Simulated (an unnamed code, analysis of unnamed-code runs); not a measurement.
## Charge state +1 of H_i (antibonding, by C) in MgB2C2 (Pnnm)

One charge state (+1) of a hydrogen interstitial in MgB2C2 (Pnnm), run in a cell of 60 host atoms with 1 H put in.

Calculated with the unnamed code; plane-wave PAW DFT, PBEsol; relaxation and single points of a defect supercell at fixed charge in a uniform background.

**1. The starting structure**

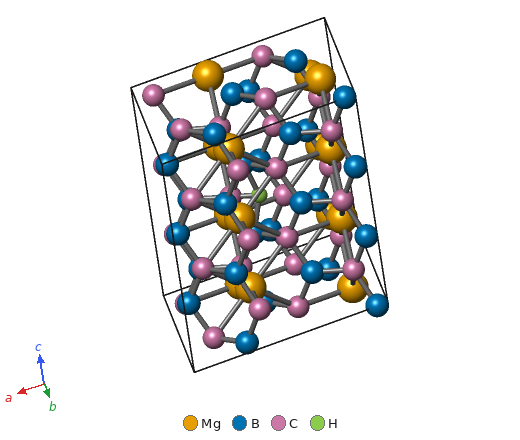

Start, viewed from a free direction; magnesium orange, boron blue, carbon pink, hydrogen green. Some periodic images of atoms are drawn too.

The cell holds 61 atoms: 12 Mg, 24 B, 24 C and 1 H. Its edges and angles: a = 8.528 Å, b = 8.528 Å, c = 8.298 Å, α = 90.0°, β = 90.0°, γ = 65.6°. It derives from MgB2C2 (space group Pnnm). Nearest the centre at fractional (0.369, 0.816, 0.500): H61 at 0.00 Å, C34 at 1.10 Å, B49 at 1.45 Å, B29 at 1.45 Å, C59 at 1.98 Å, C39 at 1.98 Å, B27 at 2.11 Å, Mg22 at 2.27 Å. The cell carries charge +1.

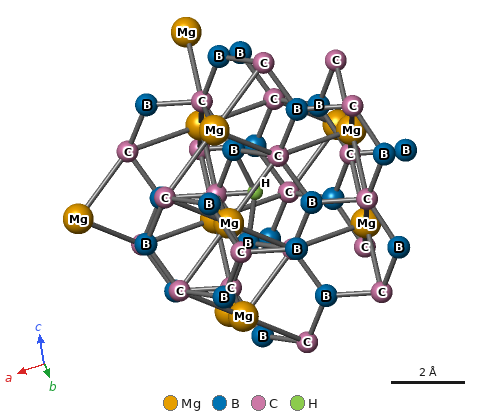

The atoms within 5 Å of the centre.

Coordinates:

```xyz
61
Lattice="4.6171 7.1705 0.0000 -4.6171 7.1705 0.0000 0.0000 0.0000 8.2978" Properties=species:S:1:pos:R:3 pbc="T T T"
Mg   -2.3086    3.5853    1.3830
Mg    2.3086    3.5853    1.3830
Mg    0.0000    0.0000    0.0000
Mg    0.0000    7.1705    0.0000
B    -0.5350    5.2316    1.3830
B    -0.5350   12.4022    1.3830
B     0.5350    1.9389    1.3830
B     0.5350    9.1095    1.3830
B    -1.7736    8.8169    0.0000
B     2.8435    8.8169    0.0000
B    -2.8435    5.5242    0.0000
B     1.7736    5.5242    0.0000
C    -0.9958    1.5834    1.3830
C    -0.9958    8.7539    1.3830
C     0.9958    5.5872    1.3830
C     0.9958   12.7577    1.3830
C    -1.3127    5.1686    0.0000
C     3.3044    5.1686    0.0000
C    -3.3044    9.1724    0.0000
C     1.3127    9.1724    0.0000
Mg   -2.3086    3.5853    4.1489
Mg    2.3086    3.5853    4.1489
Mg    0.0000    0.0000    2.7659
Mg    0.0000    7.1705    2.7659
B    -0.5350    5.2316    4.1489
B    -0.5350   12.4022    4.1489
B     0.5350    1.9389    4.1489
B     0.5350    9.1095    4.1489
B    -1.7736    8.8169    2.7659
B     2.8435    8.8169    2.7659
B    -2.8435    5.5242    2.7659
B     1.7736    5.5242    2.7659
C    -0.9958    1.5834    4.1489
C    -0.9958    8.7539    4.1489
C     0.9958    5.5872    4.1489
C     0.9958   12.7577    4.1489
C    -1.3127    5.1686    2.7659
C     3.3044    5.1686    2.7659
C    -3.3044    9.1724    2.7659
C     1.3127    9.1724    2.7659
Mg   -2.3086    3.5853    6.9148
Mg    2.3086    3.5853    6.9148
Mg    0.0000    0.0000    5.5318
Mg    0.0000    7.1705    5.5318
B    -0.5350    5.2316    6.9148
B    -0.5350   12.4022    6.9148
B     0.5350    1.9389    6.9148
B     0.5350    9.1095    6.9148
B    -1.7736    8.8169    5.5318
B     2.8435    8.8169    5.5318
B    -2.8435    5.5242    5.5318
B     1.7736    5.5242    5.5318
C    -0.9958    1.5834    6.9148
C    -0.9958    8.7539    6.9148
C     0.9958    5.5872    6.9148
C     0.9958   12.7577    6.9148
C    -1.3127    5.1686    5.5318
C     3.3044    5.1686    5.5318
C    -3.3044    9.1724    5.5318
C     1.3127    9.1724    5.5318
H    -2.0618    8.4991    4.1489
```

Screening for the image-charge correction: ε∞ = (10.49, 6.47, 9.36), ε0 = (15.97, 10.30, 13.23), from a response run on this crystal (DFPT, PBEsol) at that run's own cell.

The cell's shortest repeat is 8.3 Å.

**2. Relaxation, PBEsol**

Random displacements of about 0.05 Å break the site symmetry at the start, so that the relaxation can reach a distorted minimum if there is one. Forces are taken at the zone centre alone. The cell holds 1 electron fewer than the neutral one, with a uniform background that keeps it neutral on the whole.

Contents of qp1.relax_smeared/input.yaml:

```yaml
crystal:
  lattice:
    - [4.61713647, 7.17054466, 0.0]
    - [-4.61713647, 7.17054466, 0.0]
    - [0.0, 0.0, 2.76592291]
  atoms:
    - { symbol: Mg, position: [0.0, 0.5, 0.5] }
    - { symbol: Mg, position: [0.5, 0.0, 0.5] }
    - { symbol: Mg, position: [0.0, 0.0, 0.0] }
    - { symbol: Mg, position: [0.5, 0.5, 0.0] }
    - { symbol: B, position: [0.30686821, 0.42273103, 0.5] }
    - { symbol: B, position: [0.80686821, 0.92273103, 0.5] }
    - { symbol: B, position: [0.19313179, 0.07726897, 0.5] }
    - { symbol: B, position: [0.69313179, 0.57726897, 0.5] }
    - { symbol: B, position: [0.42273103, 0.80686821, 0.0] }
    - { symbol: B, position: [0.92273103, 0.30686821, 0.0] }
    - { symbol: B, position: [0.07726897, 0.69313179, 0.0] }
    - { symbol: B, position: [0.57726897, 0.19313179, 0.0] }
    - { symbol: C, position: [0.002565, 0.21825059, 0.5] }
    - { symbol: C, position: [0.502565, 0.71825059, 0.5] }
    - { symbol: C, position: [0.497435, 0.28174941, 0.5] }
    - { symbol: C, position: [0.997435, 0.78174941, 0.5] }
    - { symbol: C, position: [0.21825059, 0.502565, 0.0] }
    - { symbol: C, position: [0.71825059, 0.002565, 0.0] }
    - { symbol: C, position: [0.28174941, 0.997435, 0.0] }
    - { symbol: C, position: [0.78174941, 0.497435, 0.0] }
  supercell: [1, 1, 3]
  defects:
    - { interstitial: { symbol: H, position: [0.369355, 0.815918, 0.5] } }
total_charge: 1
basis:
  ecutwfc: 420
  xc_grid: 2
hamiltonian:
  xc: pbesol
  pseudopotentials: { kind: paw, paw: { folder: soft_1 }, xc_functional: pbe }
kpoints:
  mp_grid: { grid: [1, 1, 1] }
scf:
  occupations: { method: fermi_dirac, width: 0.01 }
  max_iter: 100
output:
  forces: true
  charged_corrections:
    epsilon: [10.49, 6.47, 9.36]
    static_epsilon: [15.97, 10.3, 13.23]
relax:
  f_tol: 0.01
  max_steps: 80
  random_displacement: { amplitude: 0.05, seed: 5615 }
checkpoint:
  write: "../qp1.relax_smeared.run"
  compress: false
  write_wavefunctions: true
  write_every: 100000
```

Run with:

```sh
> dft run input.yaml --threads 4 --pin off --max-ram 7536MiB --backend cpu --events-out ev --progress --plain --runs-dir out
```

Numbers of over 12 decimals in the logs are rounded to 6 here.

What it wrote:

```text
[... repeated set-up lines and file paths are left out, and long positions are rounded to six places ...]
Engine: dft, aarch64-unknown-linux-gnu
Pseudopotentials: kind: paw
Pseudopotential: Mg, paw, valence charge 10, recommended cutoff 420 eV (normal), soft_1/Mg.paw
Pseudopotential: B, paw, valence charge 3, recommended cutoff 420 eV (normal), soft_1/B.paw
Pseudopotential: C, paw, valence charge 4, recommended cutoff 420 eV (normal), soft_1/C.paw
Pseudopotential: H, paw, valence charge 1, recommended cutoff 420 eV (normal), soft_1/H.paw
Functional definition: PBEsol
  exchange = pbesol_x
  correlation = pbesol_c
Crystal: 61 atoms, lattice volume = 549.435 Å³
Basis set: ecut = 420 eV, 10723 PW (Γ), exchange–correlation on 120×120×120 points (8 copies of the dense FFT grid, shifted against one another)
Bands: 205, of which v1, the nominal top of the filled ones, is band 144 counted from 1 (143 counted from 0)
Symmetry: 1 space group operations
k-points: 1
Non-local potential: Mg, projectors of the file, l = 0: 3, l = 1: 2, l = 2: 1
Non-local potential: B, projectors of the file, l = 0: 2, l = 1: 2, l = 2: 1
Non-local potential: C, projectors of the file, l = 0: 2, l = 1: 2, l = 2: 1
Non-local potential: H, projectors of the file, l = 0: 2, l = 1: 1
PAW form: soft (Blöchl's): semilocal exchange-correlation on the pseudo side does not see the compensation charge
PAW frozen core: Mg, regenerated for the run's functional, and the local potential with it (the file was generated under x = pbe(κ = 0.804, μ = 0.219515), c = pbe(β = 0.066725))
PAW frozen core: B, regenerated for the run's functional, and the local potential with it (the file was generated under x = pbe(κ = 0.804, μ = 0.219515), c = pbe(β = 0.066725))
PAW frozen core: C, regenerated for the run's functional, and the local potential with it (the file was generated under x = pbe(κ = 0.804, μ = 0.219515), c = pbe(β = 0.066725))
PAW one-centre angular grid: Mg, 110 points (default); XC on 64 Gauss nodes
PAW one-centre angular grid: B, 110 points (default); XC on 64 Gauss nodes
PAW one-centre angular grid: C, 110 points (default); XC on 64 Gauss nodes
PAW one-centre angular grid: H, 110 points (default); XC on 64 Gauss nodes
Initial density: superposition of atomic densities (chi_scale 0.1, normalization cell, long waves kept (reshape's long-wave potential 0.02 eV rms))
Initial wavefunctions: pseudopotential atomic-orbital guess
Functional: x = pbesol(κ = 0.804, μ = 0.123457), c = pbesol(β = 0.046)
SCF iter   1: F=—  HF=-32586.587545 eV  |F-HF|=—  |Δ(HF+E_count)|=         —  Δρ=1.10e-1  dr2=8.19e1  ethr=3.10e-3  ⟨swp⟩=7.0  Hψ=970  notcnv=0  defer=5
preconditioner: auto → Resta (q_TF=auto, 2.450 Å⁻¹)  ε∞=3.8  [insulator: Δε(μ)=2.852 eV  Ē_g=13.110 eV  σ=0.010 eV  W_gap=1.00  n_scr=148 (ndim 8)  ℏωp=22.0 eV  f_vac=0.000  D(μ)=0.00/eV (n_scr^D=0)  ε∞_Penn≈3.8]
SCF iter   2: F=—  HF=-32563.909354 eV  |F-HF|=—  |Δ(HF+E_count)|=    2.27e1  Δρ=4.96e-2  dr2=1.51e1  ethr=3.10e-3  ⟨swp⟩=3.0  Hψ=338  notcnv=0  defer=56
SCF iter   3: F=—  HF=-32558.666851 eV  |F-HF|=—  |Δ(HF+E_count)|=    5.24e0  Δρ=1.18e-2  dr2=1.14e0  ethr=3.10e-3  ⟨swp⟩=3.0  Hψ=339  notcnv=0  defer=55
SCF iter   4: F=—  HF=-32558.345720 eV  |F-HF|=—  |Δ(HF+E_count)|=   3.21e-1  Δρ=2.91e-3  dr2=6.59e-2  ethr=3.95e-4  ⟨swp⟩=2.0  Hψ=252  notcnv=0  defer=55
SCF iter   5: F=—  HF=-32558.349912 eV  |F-HF|=—  |Δ(HF+E_count)|=   4.19e-3  Δρ=1.09e-3  dr2=8.70e-3  ethr=2.29e-5  ⟨swp⟩=3.0  Hψ=276  notcnv=0  defer=55
SCF iter   6: F=—  HF=-32558.349352 eV  |F-HF|=—  |Δ(HF+E_count)|=   5.59e-4  Δρ=2.98e-4  dr2=5.29e-4  ethr=3.02e-6  ⟨swp⟩=2.0  Hψ=279  notcnv=0  defer=55
SCF iter   7: F=—  HF=-32558.349804 eV  |F-HF|=—  |Δ(HF+E_count)|=   4.52e-4  Δρ=1.14e-4  dr2=9.22e-5  ethr=1.84e-7  ⟨swp⟩=2.0  Hψ=346  notcnv=0  defer=55
SCF iter   8: F=—  HF=-32558.349794 eV  |F-HF|=—  |Δ(HF+E_count)|=   1.02e-5  Δρ=2.40e-5  dr2=2.76e-6  ethr=3.20e-8  ⟨swp⟩=2.0  Hψ=289  notcnv=0  defer=55
SCF iter   9: F=-32558.349795 eV  HF=-32558.349796 eV  |F-HF|=4.13e-7  |Δ(HF+E_count)|=   1.68e-6  Δρ=9.20e-6  dr2=6.47e-7  ethr=8.68e-10  ⟨swp⟩=4.0  Hψ=569  notcnv=0
SCF 1 converged in 9 iterations: F = -32558.349795 eV  dr2 = 6.47e-7
  greatest PAW one-centre occupation: 1.000 electrons in one spin orbital (limit 2), on the Mg atom at site 1 (counted from 0), in its partial waves of l = 0
relax step   1: F+E_penalty+E_count = -32558.34979530 eV  Δ(F+E_penalty+E_count) = +0.000e0 eV  max|allowed force component| = 3.619e0 eV/Å  Δτ_max = 0.0000 Å  (9 SCF iters, dr2 threshold 2.50e-6 eV, accepted)
[... the SCF cycles and remarks between the steps are left out from here to the last step ...]
relax step   2: F+E_penalty+E_count = -32560.35511167 eV  Δ(F+E_penalty+E_count) = -2.005e0 eV  max|allowed force component| = 1.561e0 eV/Å  Δτ_max = 0.0872 Å  (5 SCF iters, dr2 threshold 1.00e-4 eV, accepted)
relax step   3: F+E_penalty+E_count = -32561.02660067 eV  Δ(F+E_penalty+E_count) = -6.715e-1 eV  max|allowed force component| = 8.817e-1 eV/Å  Δτ_max = 0.1949 Å  (5 SCF iters, dr2 threshold 1.00e-4 eV, accepted)
relax step   4: F+E_penalty+E_count = -32561.24048686 eV  Δ(F+E_penalty+E_count) = -2.139e-1 eV  max|allowed force component| = 6.914e-1 eV/Å  Δτ_max = 0.2000 Å  (4 SCF iters, dr2 threshold 1.00e-4 eV, accepted)
relax step   5: F+E_penalty+E_count = -32561.45320514 eV  Δ(F+E_penalty+E_count) = -2.127e-1 eV  max|allowed force component| = 1.081e0 eV/Å  Δτ_max = 0.1951 Å  (4 SCF iters, dr2 threshold 1.00e-4 eV, accepted)
relax step   6: F+E_penalty+E_count = -32561.60548375 eV  Δ(F+E_penalty+E_count) = -1.523e-1 eV  max|allowed force component| = 1.055e0 eV/Å  Δτ_max = 0.1955 Å  (4 SCF iters, dr2 threshold 1.00e-4 eV, accepted)
relax step   7: F+E_penalty+E_count = -32561.73739712 eV  Δ(F+E_penalty+E_count) = -1.319e-1 eV  max|allowed force component| = 4.968e-1 eV/Å  Δτ_max = 0.2000 Å  (4 SCF iters, dr2 threshold 1.00e-4 eV, accepted)
relax step   8: F+E_penalty+E_count = -32561.78946899 eV  Δ(F+E_penalty+E_count) = -5.207e-2 eV  max|allowed force component| = 2.264e-1 eV/Å  Δτ_max = 0.1966 Å  (4 SCF iters, dr2 threshold 5.48e-5 eV, accepted)
relax step   9: F+E_penalty+E_count = -32561.79401587 eV  Δ(F+E_penalty+E_count) = -4.547e-3 eV  max|allowed force component| = 1.003e-1 eV/Å  Δτ_max = 0.0454 Å  (4 SCF iters, dr2 threshold 1.06e-5 eV, accepted)
relax step  10: F+E_penalty+E_count = -32561.79489997 eV  Δ(F+E_penalty+E_count) = -8.841e-4 eV  max|allowed force component| = 5.956e-2 eV/Å  Δτ_max = 0.0184 Å  (5 SCF iters, dr2 threshold 1.97e-6 eV, accepted)
relax step  11: F+E_penalty+E_count = -32561.79601955 eV  Δ(F+E_penalty+E_count) = -1.120e-3 eV  max|allowed force component| = 1.116e-2 eV/Å  Δτ_max = 0.0095 Å  (5 SCF iters, dr2 threshold 6.96e-7 eV, accepted)
SCF iter   1: F=—  HF=-32561.795987 eV  |F-HF|=—  |Δ(HF+E_count)|=         —  Δρ=8.29e-5  dr2=3.78e-5  ethr=1.02e-7  ⟨swp⟩=4.0  Hψ=437  notcnv=0  defer=54
SCF iter   2: F=—  HF=-32561.796052 eV  |F-HF|=—  |Δ(HF+E_count)|=   6.57e-5  Δρ=4.08e-5  dr2=7.59e-6  ethr=1.31e-8  ⟨swp⟩=2.0  Hψ=275  notcnv=0  defer=54
SCF iter   3: F=—  HF=-32561.796050 eV  |F-HF|=—  |Δ(HF+E_count)|=   2.09e-6  Δρ=6.56e-6  dr2=1.90e-7  ethr=2.64e-9  ⟨swp⟩=2.0  Hψ=281  notcnv=0  defer=54
SCF iter   4: F=-32561.796050 eV  HF=-32561.796050 eV  |F-HF|=1.61e-9  |Δ(HF+E_count)|=   1.52e-8  Δρ=1.78e-6  dr2=1.75e-8  ethr=3.47e-11  ⟨swp⟩=4.0  Hψ=627  notcnv=0
SCF 12 converged in 4 iterations: F = -32561.796050 eV  dr2 = 1.75e-8
relax step  12: F+E_penalty+E_count = -32561.79605027 eV  Δ(F+E_penalty+E_count) = -3.071e-5 eV  max|allowed force component| = 2.961e-3 eV/Å  Δτ_max = 0.0010 Å  (4 SCF iters, accepted)
NSCF: frozen V_eff on 1 k-points
the band table was solved once a step of the walk had ended and its energy, with any forces and stress, was formed, with the checks that follow a solve (856 applications of the Hamiltonian). They found nothing against the state; [...]
SCF converged after 4 iterations
Free energy (F): -32561.796050 eV
Harris-Foulkes:  -32561.796050 eV  (|F-HF|=1.61e-9)
Internal energy: -32561.796050 eV  (E = F + TS)
E sigma→0 (E₀):  -32561.796050 eV
Fermi energy:    8.803773 eV
--- Per-component energies (eV) ---
  E_band       = -3652.855972
  E_kinetic    = 4162.729549
  E_local      = -23544.080709  (includes V_loc(G=0)·N_el)
  E_nonlocal   = 3095.710712
  E_hartree    = 8059.296014
  E_xc         = -2238.408315
  E_vxc        = -2745.600207  (∫ρ·V_xc dr)
  E_paw        = -7576.252073  (= ΣΔE_a)
  E_vpaw       = -740.205200  (= ΣTr[D̂ρ^β])
  E_aug_tail   = -0.001926  (compensation charges beyond the density's cutoff)
  E_ewald      = -14522.355123
  E_core_change = 1.565821  (= ΣΔE_core)
  E_smearing   = -0.000000  (= −TS)
  E_closure    = -0.000000  (closes the sum)
  E_deformation_potential = 16.638255  (in the stress; not in F)
  Σ components = -32561.796050   (vs F -32561.796050, Δ=0.00e0)
--- Forces (eV/Å), atoms counted from 1 ---
  atom   1  Mg    -0.00001098     0.00024492     0.00003142
  atom   2  Mg     0.00185215    -0.00099542     0.00006716
  [... 19 atoms left out ...]
  atom  22  Mg    -0.00227520     0.00217516    -0.00007849
  [... 4 atoms left out ...]
  atom  27  B      0.00079614    -0.00257019    -0.00002512
  atom  28  B      0.00055958     0.00042317     0.00002062
  atom  29  B      0.00111169     0.00041344     0.00092930
  [... 4 atoms left out ...]
  atom  34  C     -0.00201184    -0.00296027    -0.00006325
  [... 4 atoms left out ...]
  atom  39  C      0.00016046     0.00100622     0.00013336
  [... 4 atoms left out ...]
  atom  44  Mg    -0.00015945     0.00146141    -0.00058503
  [... 4 atoms left out ...]
  atom  49  B      0.00122027     0.00082921    -0.00089154
  [... 9 atoms left out ...]
  atom  59  C      0.00015955     0.00090560    -0.00018004
  [... 1 atom left out ...]
  atom  61  H     -0.00007211     0.00117752    -0.00009928
  max |Σ_I F_I| component: 7.19e-5 eV/Å
--- Charged-cell corrections in eV (Makov–Payne, q = +1.000 e, ε = [15.970, 10.300, 13.230]) ---
  F (periodic)     = -32561.796050  (uncorrected; the corrections below are reported, never added to it)
  E_corr1          = +0.193788  (monopole, q²α_M/2ε̄L, of the cell on which ε is isotropic)
  F Makov-Payne    = -32561.602262  (F + E_corr1; no measured alignment; for a localised charge, not one spread in a band: unchecked)
  no potential alignment in this run, which stands beside a crystal: run the host's input off dft write-host-input, and read the two finished runs by dft place-levels (neither reads a slab, a wire or a sheet, whose cell leaves a vacuum)
--- Band table (eV) ---
  k-point 0: bands = ["-66.8311", "-66.8287", "-66.8082", "-66.6993", [... 197 left out ...] "16.9351", "16.9664", "17.0023", "17.0308"]
--- Relaxed structure (12 steps of the walk, 12 accepted, 0 SCFs on fresh bases) ---
  F+E_penalty+E_count = -32561.79605027 eV   max|allowed force component| = 2.961e-3 eV/Å
  atoms:
    - { symbol: Mg, position: [0.000584, 0.503577, 0.166337] }
    - { symbol: Mg, position: [0.501151, 0.003335, 0.165372] }
    [... 19 atoms left out ...]
    - { symbol: Mg, position: [0.494686, 0.012723, 0.499806] }
    [... 4 atoms left out ...]
    - { symbol: B, position: [0.194143, 0.077957, 0.499806] }
    - { symbol: B, position: [0.692008, 0.569073, 0.499806] }
    - { symbol: B, position: [0.422921, 0.812397, 0.327776] }
    [... 4 atoms left out ...]
    - { symbol: C, position: [0.488640, 0.714187, 0.499806] }
    [... 4 atoms left out ...]
    - { symbol: C, position: [0.283030, 1.001110, 0.332731] }
    [... 4 atoms left out ...]
    - { symbol: Mg, position: [0.510402, 0.489241, 0.672737] }
    [... 4 atoms left out ...]
    - { symbol: B, position: [0.422918, 0.812396, 0.671836] }
    [... 9 atoms left out ...]
    - { symbol: C, position: [0.283030, 1.001111, 0.666881] }
    [... 1 atom left out ...]
    - { symbol: H, position: [0.371576, 0.679178, 0.499812] }
```

The job ended after 23 s (4 threads of Arm Neoverse V2, shared host; peak memory 0.7 GiB).

The steps of the relaxation:

| step | energy less that of the first step (eV) | largest force component (eV/Å) |
| --- | --- | --- |
| 1 | 0.0000 | 3.6187 |
| 2 | -2.0053 | 1.5609 |
| 3 | -2.6768 | 0.8817 |
| 4 | -2.8907 | 0.6914 |
| 5 | -3.1034 | 1.0805 |
| 6 | -3.2557 | 1.0546 |
| 7 | -3.3876 | 0.4968 |
| 8 | -3.4397 | 0.2264 |
| 9 | -3.4442 | 0.1003 |
| 10 | -3.4451 | 0.0596 |
| 11 | -3.4462 | 0.0112 |
| 12 | -3.4463 | 0.0030 |

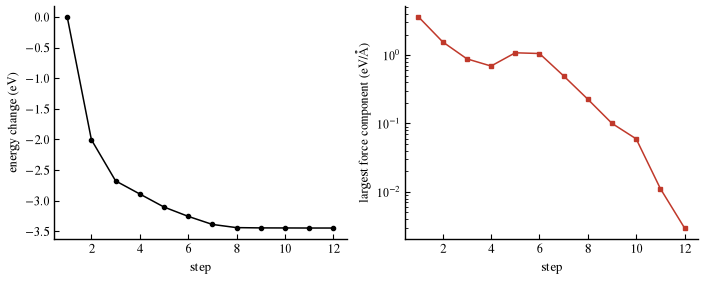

Energy and largest force along the relaxation.

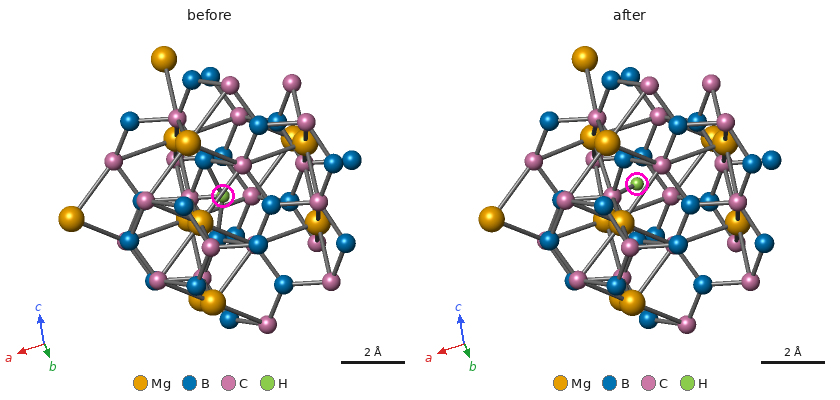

Before and after: the atoms that start within 5 Å of the centre. H61, which moves most, is ringed if it is among them.

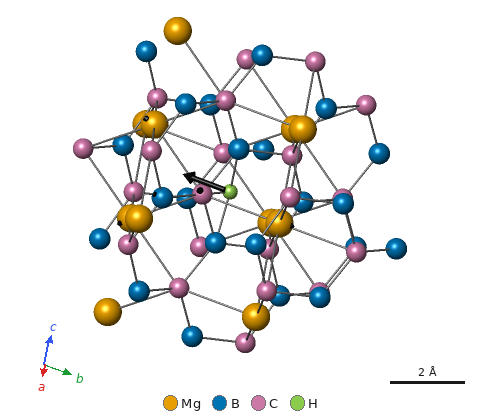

Displacements in the relaxation from the typed sites near the centre, exaggerated, the mean shift taken out; the longest in the cell stands for 1.16 Å.

The atoms that moved most (Å, from the sites as typed, ahead of the random displacement, the mean shift of all atoms taken out):

```
atom      dx      dy      dz  length
 H61   0.642  -0.968   0.000   1.161
 C34  -0.045  -0.132   0.000   0.140
Mg44   0.098  -0.006   0.052   0.111
Mg24   0.098  -0.006  -0.052   0.111
Mg22  -0.083   0.050   0.000   0.097
 B28   0.033  -0.070   0.000   0.078
 B29  -0.024   0.038  -0.045   0.063
 B49  -0.024   0.038   0.045   0.063
```

The largest force component ends at 0.0030 eV/Å, within the tolerance of 0.01 eV/Å. The energy fell by 3.45 eV, counted from the randomly displaced start.

Neighbours of H61 at the end:

```csv
atom,distance (Å)
C34,1.154
B49,1.983
B29,1.983
Mg44,2.121
Mg24,2.121
B25,2.427
B28,2.495
C57,2.721
C37,2.721
```

[end of part 1 of 2]

[Logs are printed without paths, hosts, clocks, repeated set-up lines and the standing remarks that a program may print on its own settings, such as how far it seeks lower states.]

[Hosts, paths, dates, database ids (printed as entryN), source tags and the programs' standing remarks are cut or masked in the printed files.]

[A defect's name tells the site on which it was built; relaxed atoms can leave that site.]

[For some hosts the program warned that the k-mesh of the response run may be too coarse for force constants and the static dielectric constant; such warnings are not shown here.]
